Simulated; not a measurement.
**C3H12GaN: molecular dynamics (part 1 of 2)**

The run: molecular dynamics of C3H12GaN, SMILES [CH3][Ga-]([CH3])([CH3])[NH3+]. Method and program: RKS revPBE-d3bj/6-31G*.

The geometry comes from this level: PBE0-D4/def2-TZVP. Figures and captions count atoms from 1; the log counts them from 0 in places.

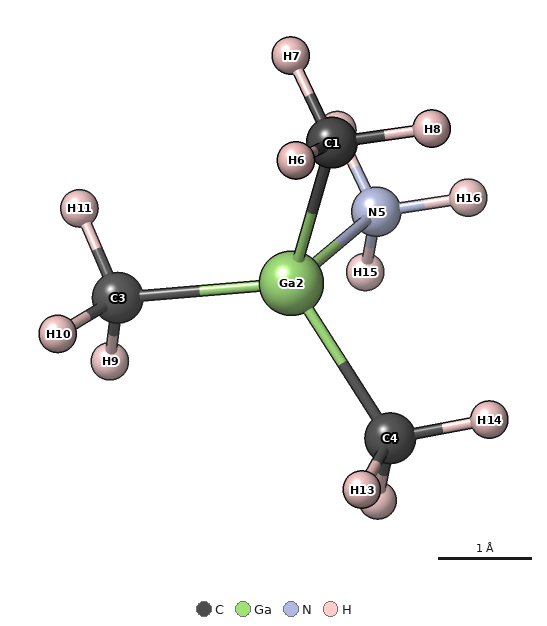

*The input geometry (ball-and-stick view, seen at a tilt; atoms are numbered from 1 in the order of the input). Sticks mark near contacts.*

Input file
```yaml
crystal:
  periodic: [false, false, false]
  atoms:
    - {symbol: C, position_ang: [-0.710678, 0.775966, -1.780554]}
    - {symbol: Ga, position_ang: [0.155723, -0.156668, -0.244371]}
    - {symbol: C, position_ang: [2.025932, 0.356568, 0.223735]}
    - {symbol: C, position_ang: [-0.431981, -2.018081, 0.167679]}
    - {symbol: N, position_ang: [-0.877362, 0.875059, 1.382562]}
    - {symbol: H, position_ang: [-0.316911, 0.395325, -2.727675]}
    - {symbol: H, position_ang: [-0.522774, 1.853925, -1.769607]}
    - {symbol: H, position_ang: [-1.793620, 0.620520, -1.802103]}
    - {symbol: H, position_ang: [2.318196, -0.003090, 1.215039]}
    - {symbol: H, position_ang: [2.730272, -0.078612, -0.491455]}
    - {symbol: H, position_ang: [2.176595, 1.440082, 0.197881]}
    - {symbol: H, position_ang: [-0.094504, -2.350216, 1.154157]}
    - {symbol: H, position_ang: [-0.016042, -2.718835, -0.562332]}
    - {symbol: H, position_ang: [-1.520077, -2.126945, 0.126908]}
    - {symbol: H, position_ang: [-0.563614, 0.531341, 2.282886]}
    - {symbol: H, position_ang: [-1.878700, 0.731034, 1.321470]}
    - {symbol: H, position_ang: [-0.699356, 1.872126, 1.346183]}
basis:
  gaussian: {orbitals: "6-31G*"}
hamiltonian: {xc: {name: revPBE}, dispersion: d3bj}
md: {timestep: 0.5 fs, n_steps: 50, ensemble: nvt_nose_hoover, temperature: 1500, initial_velocities: maxwell_boltzmann, seed: 555}
```

Hardware: 4 threads of Arm Neoverse V2, 23 GiB of memory available, shared host.

Launched with:
```bash
dft run in.yaml --threads 4 --pin off --events-out ev --progress --plain --max-ram 11315MiB
```

What the program printed
```
Functional definition: revPBE
  name "revPBE"
  cite "Zhang & Yang, Phys. Rev. Lett. 80, 890 (1998) doi:10.1103/PhysRevLett.80.890"
  cite "Perdew, Burke & Ernzerhof, Phys. Rev. Lett. 77, 3865 (1996) doi:10.1103/PhysRevLett.77.3865"
  parameter kappa = 1.245
  parameter beta = 0.06672455060314922
  exchange = pbe_x(kappa = kappa, mu = beta*pi^2/3)
  correlation = pbe_c(beta = beta)
1617 factors; their error is unknown
mean field evaluation 1: about -57140.6325 eV, gradient 1.0e2 eV
mean field evaluation 2: about -57113.0243 eV, gradient 1.4e2 eV
mean field evaluation 4: about -57162.6203 eV, gradient 8.4e0 eV
mean field evaluation 8: about -57162.7494 eV, gradient 7.1e-2 eV
mean field evaluation 16: about -57162.6838 eV, gradient 5.2e-5 eV
mean field -57162.68377921 eV, -2100.6898826272 hartree, gradient 5.2e-5 eV, S^2 0.000000; 0 other end points of the search recorded, 0 dependent functions left out
the calculation of the forces begins
reference -57162.68383672 eV, -2100.6898847408 hartree; 34, 34 occupied and 85, 85 virtual orbitals, 1617 factors
md step     0: t =     0.00 fs  T =  1500.0 K  F+E_penalty+E_count = -57163.46904660 eV  E_kin = 2.908350 eV  conserved = -57160.56069663 eV  (26 SCF iters)
these checks for a lower state are left out or cut short: starts, cluster_reference, orbital_swaps, neighbouring_geometries, increment
1617 factors; their error is unknown
mean field -57162.61181459 eV, -2100.6872379763 hartree, gradient 5.7e-6 eV, S^2 0.000000; 0 other end points of the search recorded, 0 dependent functions left out
the calculation of the forces begins
reference -57162.61187190 eV, -2100.6872400825 hartree; 34, 34 occupied and 85, 85 virtual orbitals, 1617 factors
md step     1: t =     0.50 fs  T =  1462.2 K  F+E_penalty+E_count = -57163.39407052 eV  E_kin = 2.835140 eV  conserved = -57160.55893143 eV  (28 SCF iters, 3 dispersion substeps)
[... from here on the SCF iterations and repeated set-up lines of each step are left out, up to the last step ...]
md step     2: t =     1.00 fs  T =  1377.9 K  F+E_penalty+E_count = -57163.22682573 eV  E_kin = 2.671583 eV  conserved = -57160.55524797 eV  (28 SCF iters, 3 dispersion substeps)
md step     3: t =     1.50 fs  T =  1274.8 K  F+E_penalty+E_count = -57163.02311522 eV  E_kin = 2.471698 eV  conserved = -57160.55143645 eV  (28 SCF iters, 3 dispersion substeps)
md step     4: t =     2.00 fs  T =  1181.9 K  F+E_penalty+E_count = -57162.84076784 eV  E_kin = 2.291507 eV  conserved = -57160.54931132 eV  (29 SCF iters, 3 dispersion substeps)
md step     5: t =     2.50 fs  T =  1115.7 K  F+E_penalty+E_count = -57162.71273034 eV  E_kin = 2.163306 eV  conserved = -57160.54952748 eV  (28 SCF iters, 3 dispersion substeps)
md step     6: t =     3.00 fs  T =  1075.8 K  F+E_penalty+E_count = -57162.63699141 eV  E_kin = 2.085897 eV  conserved = -57160.55127538 eV  (29 SCF iters, 3 dispersion substeps)
md step     7: t =     3.50 fs  T =  1049.5 K  F+E_penalty+E_count = -57162.58780224 eV  E_kin = 2.034954 eV  conserved = -57160.55313329 eV  (28 SCF iters, 3 dispersion substeps)
md step     8: t =     4.00 fs  T =  1022.6 K  F+E_penalty+E_count = -57162.53641404 eV  E_kin = 1.982702 eV  conserved = -57160.55412798 eV  (29 SCF iters, 3 dispersion substeps)
md step     9: t =     4.50 fs  T =   986.4 K  F+E_penalty+E_count = -57162.46610480 eV  E_kin = 1.912579 eV  conserved = -57160.55410107 eV  (29 SCF iters, 3 dispersion substeps)
md step    10: t =     5.00 fs  T =   940.1 K  F+E_penalty+E_count = -57162.37549087 eV  E_kin = 1.822814 eV  conserved = -57160.55343621 eV  (29 SCF iters, 3 dispersion substeps)
md step    11: t =     5.50 fs  T =   888.1 K  F+E_penalty+E_count = -57162.27349894 eV  E_kin = 1.721840 eV  conserved = -57160.55262526 eV  (29 SCF iters, 3 dispersion substeps)
md step    12: t =     6.00 fs  T =   836.3 K  F+E_penalty+E_count = -57162.17225469 eV  E_kin = 1.621475 eV  conserved = -57160.55197641 eV  (29 SCF iters, 3 dispersion substeps)
md step    13: t =     6.50 fs  T =   790.3 K  F+E_penalty+E_count = -57162.08241097 eV  E_kin = 1.532347 eV  conserved = -57160.55151293 eV  (29 SCF iters, 3 dispersion substeps)
md step    14: t =     7.00 fs  T =   754.7 K  F+E_penalty+E_count = -57162.01257838 eV  E_kin = 1.463261 eV  conserved = -57160.55104104 eV  (29 SCF iters, 3 dispersion substeps)
md step    15: t =     7.50 fs  T =   734.2 K  F+E_penalty+E_count = -57161.97181274 eV  E_kin = 1.423458 eV  conserved = -57160.55037901 eV  (29 SCF iters, 3 dispersion substeps)
md step    16: t =     8.00 fs  T =   734.6 K  F+E_penalty+E_count = -57161.97168256 eV  E_kin = 1.424372 eV  conserved = -57160.54966825 eV  (29 SCF iters, 3 dispersion substeps)
md step    17: t =     8.50 fs  T =   761.6 K  F+E_penalty+E_count = -57162.02349940 eV  E_kin = 1.476736 eV  conserved = -57160.54949761 eV  (29 SCF iters, 3 dispersion substeps)
md step    18: t =     9.00 fs  T =   815.9 K  F+E_penalty+E_count = -57162.12938246 eV  E_kin = 1.582016 eV  conserved = -57160.55053623 eV  (29 SCF iters, 3 dispersion substeps)
md step    19: t =     9.50 fs  T =   889.0 K  F+E_penalty+E_count = -57162.27277116 eV  E_kin = 1.723592 eV  conserved = -57160.55285618 eV  (29 SCF iters, 3 dispersion substeps)
md step    20: t =    10.00 fs  T =   962.8 K  F+E_penalty+E_count = -57162.41803695 eV  E_kin = 1.866689 eV  conserved = -57160.55561314 eV  (29 SCF iters, 3 dispersion substeps)
md step    21: t =    10.50 fs  T =  1016.5 K  F+E_penalty+E_count = -57162.52340903 eV  E_kin = 1.970830 eV  conserved = -57160.55750797 eV  (29 SCF iters, 3 dispersion substeps)
md step    22: t =    11.00 fs  T =  1035.8 K  F+E_penalty+E_count = -57162.56028108 eV  E_kin = 2.008259 eV  conserved = -57160.55767183 eV  (29 SCF iters, 3 dispersion substeps)
md step    23: t =    11.50 fs  T =  1019.3 K  F+E_penalty+E_count = -57162.52606280 eV  E_kin = 1.976257 eV  conserved = -57160.55620833 eV  (29 SCF iters, 3 dispersion substeps)
md step    24: t =    12.00 fs  T =   977.8 K  F+E_penalty+E_count = -57162.44272644 eV  E_kin = 1.895911 eV  conserved = -57160.55398070 eV  (28 SCF iters, 3 dispersion substeps)
md step    25: t =    12.50 fs  T =   928.3 K  F+E_penalty+E_count = -57162.34400666 eV  E_kin = 1.799959 eV  conserved = -57160.55197410 eV  (29 SCF iters, 3 dispersion substeps)
md step    26: t =    13.00 fs  T =   886.2 K  F+E_penalty+E_count = -57162.26039942 eV  E_kin = 1.718223 eV  conserved = -57160.55086107 eV  (28 SCF iters, 3 dispersion substeps)
md step    27: t =    13.50 fs  T =   859.9 K  F+E_penalty+E_count = -57162.20873234 eV  E_kin = 1.667316 eV  conserved = -57160.55086568 eV  (30 SCF iters, 3 dispersion substeps)
md step    28: t =    14.00 fs  T =   849.6 K  F+E_penalty+E_count = -57162.18873365 eV  E_kin = 1.647232 eV  conserved = -57160.55173576 eV  (30 SCF iters, 3 dispersion substeps)
md step    29: t =    14.50 fs  T =   848.4 K  F+E_penalty+E_count = -57162.18687679 eV  E_kin = 1.645042 eV  conserved = -57160.55288426 eV  (30 SCF iters, 3 dispersion substeps)
md step    30: t =    15.00 fs  T =   847.5 K  F+E_penalty+E_count = -57162.18515609 eV  E_kin = 1.643314 eV  conserved = -57160.55374273 eV  (31 SCF iters, 3 dispersion substeps)
md step    31: t =    15.50 fs  T =   839.9 K  F+E_penalty+E_count = -57162.16974591 eV  E_kin = 1.628495 eV  conserved = -57160.55403484 eV  (30 SCF iters, 3 dispersion substeps)
md step    32: t =    16.00 fs  T =   822.9 K  F+E_penalty+E_count = -57162.13553964 eV  E_kin = 1.595457 eV  conserved = -57160.55377222 eV  (29 SCF iters, 3 dispersion substeps)
md step    33: t =    16.50 fs  T =   798.3 K  F+E_penalty+E_count = -57162.08636609 eV  E_kin = 1.547880 eV  conserved = -57160.55309571 eV  (30 SCF iters, 3 dispersion substeps)
md step    34: t =    17.00 fs  T =   771.7 K  F+E_penalty+E_count = -57162.03296391 eV  E_kin = 1.496308 eV  conserved = -57160.55219238 eV  (30 SCF iters, 3 dispersion substeps)
md step    35: t =    17.50 fs  T =   750.4 K  F+E_penalty+E_count = -57161.98983959 eV  E_kin = 1.454940 eV  conserved = -57160.55137155 eV  (30 SCF iters, 3 dispersion substeps)
md step    36: t =    18.00 fs  T =   740.9 K  F+E_penalty+E_count = -57161.97024288 eV  E_kin = 1.436601 eV  conserved = -57160.55106655 eV  (30 SCF iters, 3 dispersion substeps)
md step    37: t =    18.50 fs  T =   746.1 K  F+E_penalty+E_count = -57161.97972561 eV  E_kin = 1.446622 eV  conserved = -57160.55151554 eV  (30 SCF iters, 3 dispersion substeps)
md step    38: t =    19.00 fs  T =   763.3 K  F+E_penalty+E_count = -57162.01297082 eV  E_kin = 1.480039 eV  conserved = -57160.55238445 eV  (30 SCF iters, 3 dispersion substeps)
md step    39: t =    19.50 fs  T =   787.2 K  F+E_penalty+E_count = -57162.05876240 eV  E_kin = 1.526353 eV  conserved = -57160.55296826 eV  (30 SCF iters, 3 dispersion substeps)
md step    40: t =    20.00 fs  T =   814.2 K  F+E_penalty+E_count = -57162.10986996 eV  E_kin = 1.578677 eV  conserved = -57160.55293235 eV  (30 SCF iters, 3 dispersion substeps)
md step    41: t =    20.50 fs  T =   844.7 K  F+E_penalty+E_count = -57162.16756972 eV  E_kin = 1.637853 eV  conserved = -57160.55271758 eV  (30 SCF iters, 3 dispersion substeps)
md step    42: t =    21.00 fs  T =   880.1 K  F+E_penalty+E_count = -57162.23516624 eV  E_kin = 1.706368 eV  conserved = -57160.55314794 eV  (30 SCF iters, 3 dispersion substeps)
md step    43: t =    21.50 fs  T =   916.7 K  F+E_penalty+E_count = -57162.30617381 eV  E_kin = 1.777378 eV  conserved = -57160.55458795 eV  (30 SCF iters, 3 dispersion substeps)
md step    44: t =    22.00 fs  T =   944.1 K  F+E_penalty+E_count = -57162.35941949 eV  E_kin = 1.830420 eV  conserved = -57160.55632250 eV  (30 SCF iters, 3 dispersion substeps)
md step    45: t =    22.50 fs  T =   949.9 K  F+E_penalty+E_count = -57162.36973924 eV  E_kin = 1.841740 eV  conserved = -57160.55691555 eV  (29 SCF iters, 3 dispersion substeps)
md step    46: t =    23.00 fs  T =   930.2 K  F+E_penalty+E_count = -57162.32861322 eV  E_kin = 1.803590 eV  conserved = -57160.55555604 eV  (30 SCF iters, 3 dispersion substeps)
md step    47: t =    23.50 fs  T =   894.8 K  F+E_penalty+E_count = -57162.25569357 eV  E_kin = 1.734848 eV  conserved = -57160.55298349 eV  (29 SCF iters, 3 dispersion substeps)
md step    48: t =    24.00 fs  T =   861.9 K  F+E_penalty+E_count = -57162.18828573 eV  E_kin = 1.671123 eV  conserved = -57160.55088123 eV  (30 SCF iters, 3 dispersion substeps)
md step    49: t =    24.50 fs  T =   846.9 K  F+E_penalty+E_count = -57162.15713145 eV  E_kin = 1.641995 eV  conserved = -57160.55043031 eV  (29 SCF iters, 3 dispersion substeps)
these checks for a lower state are left out or cut short: starts, cluster_reference, orbital_swaps, neighbouring_geometries, increment
1617 factors; their error is unknown
mean field -57161.43558356 eV, -2100.6440122830 hartree, gradient 9.9e-6 eV, S^2 0.000000; 0 other end points of the search recorded, 0 dependent functions left out
the calculation of the forces begins
reference -57161.43563985 eV, -2100.6440143517 hartree; 34, 34 occupied and 85, 85 virtual orbitals, 1617 factors
1617 factors; their error is unknown
mean field evaluation 416: about -57161.5103 eV, gradient 8.4e-1 eV
mean field -57161.43558356 eV, -2100.6440122830 hartree, gradient 1.4e-5 eV, S^2 0.000000; 1 other end points of the search recorded, 0 dependent functions left out
the calculation of the forces begins
reference -57161.43563985 eV, -2100.6440143517 hartree; 34, 34 occupied and 85, 85 virtual orbitals, 1617 factors
md step    50: t =    25.00 fs  T =   853.2 K  F+E_penalty+E_count = -57162.16894732 eV  E_kin = 1.654340 eV  conserved = -57160.55150519 eV  (29 SCF iters, 3 dispersion substeps)
```

Run time: the run behind this (17 atoms in its input) took 71 s on 4 threads of Arm Neoverse V2. The machine was shared, and the program was a development build.
